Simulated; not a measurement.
# A wrong correction and its price: Cl_i in SrCl₂

A Cl interstitial, placed in a void with 8 neighbours (Cl_i) in SrCl₂ (Fm3̄m), in a supercell of 54 atoms, by PBEsol. The same total energies are turned into formation energies twice: with the image charges screened by the host's static dielectric constant, and with no image correction.

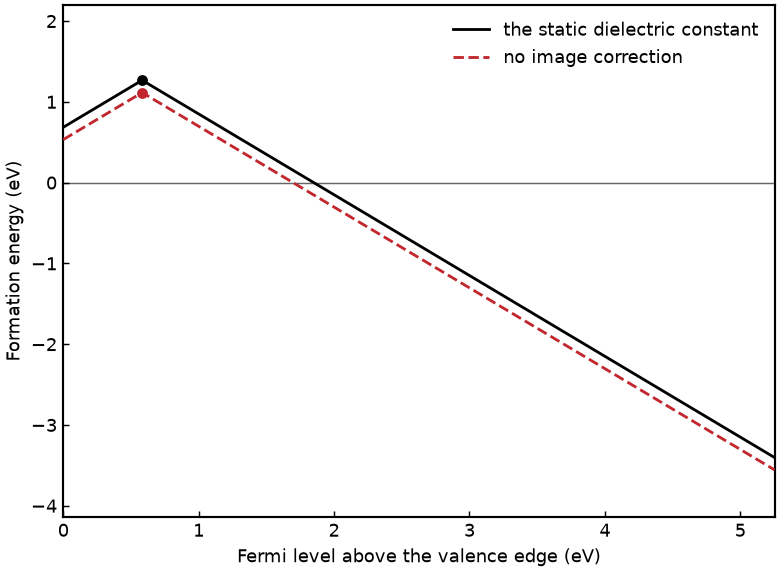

| charge state | static dielectric constant (eV) | no image correction (eV) | difference (eV) |
| --- | --- | --- | --- |
| +1 | 0.69 | 0.53 | −0.15 |
| 0 | 1.29 | 1.29 | 0.00 |
| −1 | 1.85 | 1.70 | −0.15 |

A very large dielectric constant was given, which removes the image correction; the state −1 shifts down by 0.15 eV, while the neutral one stays. ε(+1/−1) moves from 0.58 to 0.58 eV above the valence edge. Energies are for the Fermi level at the valence edge, with pure elements as references.

Unless a measurement is named, the values are calculated.

Measured cost of this study's runs, whether or not they are used above, all on 4 threads of Arm Neoverse V1, shared host:

| run | level | formula | atoms | charge | k-mesh | cutoff | runs | wall time |
| --- | --- | --- | --- | --- | --- | --- | --- | --- |
| relaxation of atoms | PBEsol | Sr18Cl37 | 55 | -1 | 1×1×1 | 420 eV | 1 | 67 s |
| relaxation of atoms | PBEsol, spin-polarised | Sr18Cl37 | 55 | 0 | 1×1×1 | 420 eV | 1 | 9 min |
| relaxation of atoms | PBEsol | Sr18Cl37 | 55 | +1 | 1×1×1 | 420 eV | 1 | 9 min |
| relaxation of atoms | PBEsol, spin-polarised | Sr18Cl37 | 55 | +1 | 1×1×1 | 420 eV | 1 | 5.6 min |
| relaxation of atoms | PBEsol | SrCl2 | 27 | 0 | 2×1×1 | 420 eV | 1 | 7.2 s |
| SCF and bands | PBEsol | SrCl2 | 3 | 0 | 7×7×7 | 420 eV | 2 | 1.4 s each |
| SCF, from a saved state | PBEsol | Sr18Cl37 | 55 | -1 | 2×2×2 | 420 eV | 1 | 2 min |
| SCF, from a saved state | PBEsol, spin-polarised | Sr18Cl37 | 55 | 0 | 2×2×2 | 420 eV | 3 | 4.8 to 5.3 min each |
| SCF and fields at the nuclei, from a saved state | PBEsol, spin-polarised | Sr18Cl37 | 55 | 0 | 2×2×2 | 420 eV | 1 | 4.3 min |
| SCF, from a saved state | PBEsol | Sr18Cl37 | 55 | +1 | 2×2×2 | 420 eV | 1 | 1.9 min |
| SCF and fields at the nuclei, from a saved state | PBEsol, spin-polarised | Sr18Cl37 | 55 | +1 | 2×2×2 | 420 eV | 1 | 4.4 min |
| SCF | PBEsol | SrCl2 | 27 | 0 | 4×2×2 | 420 eV | 1 | 16 s |
| place-levels (post-processing) | PBEsol | Sr18Cl37 | 55 | 0 | – | – | 1 | 0.49 s |
| place-levels (post-processing) (altered settings) | PBEsol | Sr18Cl37 | 55 | 0 | – | – | 1 | 0.47 s |

Each time is that of one step. Some steps read the files of earlier runs, which need not all be listed here.
